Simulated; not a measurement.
# B3LYP/aug-cc-pVDZ run of [NO3]− (nitrate)

Aim: the vertical ionisation energy of [NO3]− (nitrate) at B3LYP/aug-cc-pVDZ, from 2 runs. 

The results are computed with an electronic-structure code.

**What is known from experiment.**

Infrared spectroscopy of nitrate enclosed in a cationic sodium tert-butoxide cage, [Na₁₃(OtBu)₁₂]⁺, gives the antisymmetric stretch at 1401 cm⁻¹ and the out-of-plane bend at 834 cm⁻¹ [2]. With ¹⁵N these bands move down to 1369 and 815 cm⁻¹, which confirms their origin [2]. The shifts of 32 and 19 cm⁻¹ test the calculated motion of nitrogen in each mode.

Infrared spectra of UV-photolysed ices, NH₃/O₂ and a water-poor H₂O/CO₂/NH₃/O₂ mixture, show two strong nitrate bands at 1385 and 1335 cm⁻¹ once heating to 160 K has driven off the ammonia; they almost vanish in water-dominated ices [1]. In the free, trigonal planar ion the antisymmetric stretch is doubly degenerate, so the pair probably reflects a degeneracy lifted by the surroundings. A calculation on the isolated ion gives one frequency here, not two.

Raman spectroscopy of the caged ion places the symmetric stretch at 1076 cm⁻¹, unchanged by ¹⁵N [2], as expected for a mode in which nitrogen stays at rest.

All these are observed fundamentals of an ion in contact with its neighbours. Anharmonicity puts the harmonic frequencies of the stretches higher, by roughly 1 to 3%.

Sources

[1] "Origin of the 6.85 micron band near young stellar objects: The ammonium ion (NH4+) revisited" (2002, arXiv:astro-ph/0212230)
[2] "Endohedral Mixed Aggregates: Sodium Alkoxide Cages with Organic or Inorganic Central Anions and Variable Hull" (2021, doi:10.1002/chem.202100912)

This is context; the session makes no direct comparison.

**1. Starting point**

[NO3]− has 4 atoms, charge -1, and is taken as a singlet. As SMILES, `O=[N+]([O-])[O-]`. The shape is that of a PBE0-D4/def2-TZVPD optimisation.

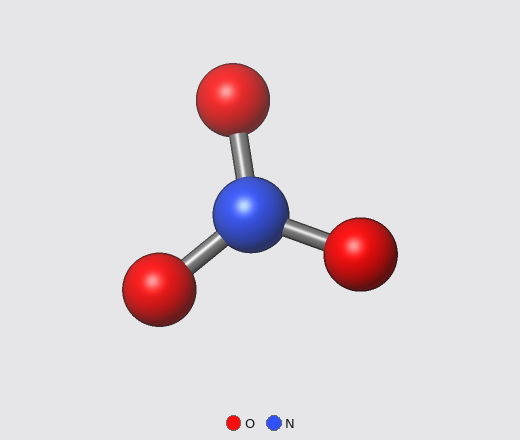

Viewed from a chosen angle; oxygen red, nitrogen blue.

**2. The energy at B3LYP/aug-cc-pVDZ**

The input, input.yaml:

```yaml
crystal:
  periodic: [false, false, false]
  atoms:
    - {symbol: O, position_ang: [0.296520, 0.524040, 1.091530]}
    - {symbol: N, position_ang: [0.000000, 0.000000, -0.000000]}
    - {symbol: O, position_ang: [0.470440, -1.113360, -0.305120]}
    - {symbol: O, position_ang: [-0.766950, 0.589330, -0.786420]}
basis:
  gaussian: {orbitals: aug-cc-pVDZ}
output: {orbitals: {seedname: orbitals}}
hamiltonian: {xc: {name: B3LYP}}
accuracy: high
total_charge: -1
```

On the command line:

```
dft run input.yaml --threads 1 --pin off --max-ram 3480MiB --events-out events.jsonl --progress --plain --runs-dir runs
```

Output:

```text
Warning: RAYON_NUM_THREADS=1 ignored (pool sized by the plan → 1); use --threads N
Functional definition: B3LYP
  name "B3LYP"
  parameter a0 = 0.2
  parameter ax = 0.72
  parameter ac = 0.81
  exchange = (1 - a0 - ax)*slater_x + ax*b88_x + a0*exact_x
  correlation = (1 - ac)*vwn_rpa_c + ac*lyp_c
1802 factors; integrals over basis functions are off by at most 2.7e-9 eV
mean field evaluation 1: about -7625.0136 eV, gradient 5.8e1 eV
mean field evaluation 2: about -7612.4331 eV, gradient 1.1e2 eV
mean field evaluation 4: about -7630.5343 eV, gradient 5.6e-1 eV
mean field evaluation 8: about -7630.5364 eV, gradient 9.8e-2 eV
mean field evaluation 16: about -7630.5364 eV, gradient 2.4e-6 eV
mean field -7630.53641249 eV, -280.4170409955 hartree, gradient 4.6e-8 eV, S^2 0.000000; 0 other end points of the search recorded, 0 dependent functions left out
reference -7630.53644261 eV, -280.4170421024 hartree; 16, 16 occupied and 76, 76 virtual orbitals, 1802 factors
Total energy: -7630.53644261 eV, -280.4170421024 hartree
```

It took 3.9 s on 1 thread of Arm Neoverse V2, shared host; peak memory 0.25 GiB.

**3. Doublet neutral NO3, same level**

The input, job.yaml:

```yaml
crystal:
  periodic: [false, false, false]
  atoms:
    - {symbol: O, position_ang: [0.296520, 0.524040, 1.091530]}
    - {symbol: N, position_ang: [0.000000, 0.000000, -0.000000]}
    - {symbol: O, position_ang: [0.470440, -1.113360, -0.305120]}
    - {symbol: O, position_ang: [-0.766950, 0.589330, -0.786420]}
basis:
  gaussian: {orbitals: aug-cc-pVDZ}
magnetization: {spin_polarized: true, initial_magnetization: 1}
hamiltonian: {xc: {name: B3LYP}}
accuracy: high
output: {orbitals: {seedname: orbitals}}
```

On the command line:

```
dft run job.yaml --threads 1 --pin off --max-ram 3480MiB --events-out events.jsonl --progress --plain --runs-dir runs
```

Output, cut to the lines that bear on the results:

```text
Warning: RAYON_NUM_THREADS=1 ignored (pool sized by the plan → 1); use --threads N
[... 7 set-up lines as earlier in the session ...]
1800 factors; integrals over basis functions are off by at most 2.7e-9 eV
mean field evaluation 1: about -7622.9342 eV, gradient 3.4e1 eV
mean field evaluation 2: about -7616.8058 eV, gradient 5.6e1 eV
mean field evaluation 4: about -7626.4360 eV, gradient 9.8e-1 eV
mean field evaluation 8: about -7626.5931 eV, gradient 9.7e-2 eV
mean field evaluation 16: about -7626.5931 eV, gradient 6.4e-5 eV
mean field evaluation 32: about -7626.5576 eV, gradient 3.0e0 eV
mean field -7626.59312626 eV, -280.2721278994 hartree, gradient 2.7e-8 eV, S^2 0.756699; 2 other end points of the search recorded, 0 dependent functions left out
reference -7626.59315859 eV, -280.2721290878 hartree; 16, 15 occupied and 76, 77 virtual orbitals, 1800 factors
Total energy: -7626.59315859 eV, -280.2721290878 hartree
```

Run time: 7.5 s. Hardware: 1 thread of Arm Neoverse V2, shared host; peak memory 0.33 GiB.

**4. What came out**

At B3LYP/aug-cc-pVDZ:

```
                                                             quantity          value
                                         singlet [NO3]−: total energy  -280.41704 Eh
                                          singlet [NO3]−: HOMO energy       -1.06 eV
                                          singlet [NO3]−: LUMO energy        4.65 eV
singlet [NO3]−: HOMO–LUMO gap (to an unbound level, set by the basis)        5.72 eV
                                    doublet neutral NO3: total energy  -280.27213 Eh
              doublet neutral NO3: HOMO energy (highest over α and β)      -10.46 eV
               doublet neutral NO3: LUMO energy (lowest over α and β)       -6.92 eV
                                            doublet neutral NO3: ⟨S²⟩          0.757
                  vertical detachment energy (to the doublet neutral)       3.943 eV
```

What this shows: Removing an electron at fixed nuclei costs 3.94 eV (380 kJ/mol). −ε(HOMO) before ionisation, 1.06 eV, is 2.88 eV below this ionisation energy.
